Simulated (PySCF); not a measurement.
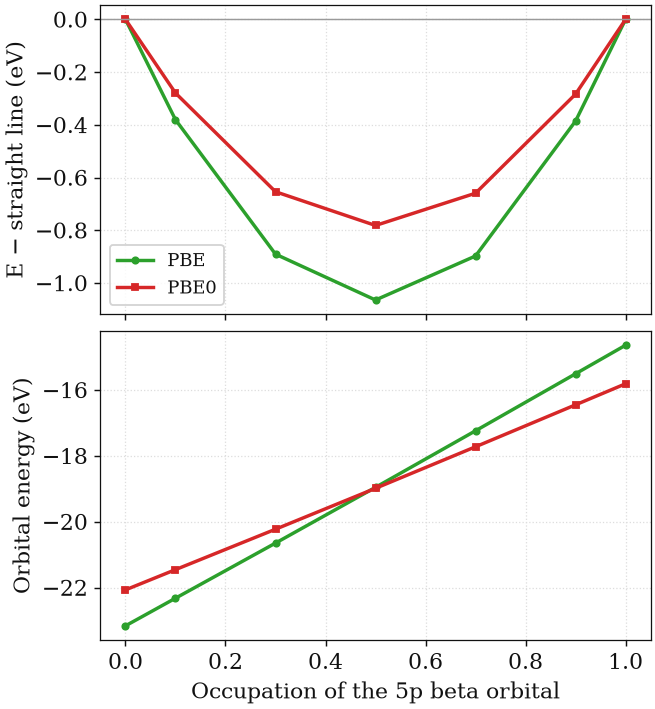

One 5p beta orbital of I⁺ ([Kr] 4d¹⁰ 5s² 5p⁴) is emptied in steps. The plot gives the energy less the straight line between the integer ends; the lower panel gives the orbital energy. PySCF, jorge-DZP-DKH, spin-free X2C-1e, unrestricted single determinants, no spin-orbit coupling.

What do the curves say about each method?

PBE: convex (delocalisation error), largest departure −1.1 eV, removal energy 18.94 eV, orbital energy from −14.6 eV when full to −23.2 eV when empty; PBE0: convex (delocalisation error), largest departure −0.78 eV, removal energy 18.97 eV, orbital energy from −15.8 eV when full to −22.1 eV when empty. The measured removal energy is 19.13 eV. The exact energy is a straight line between whole electron numbers.
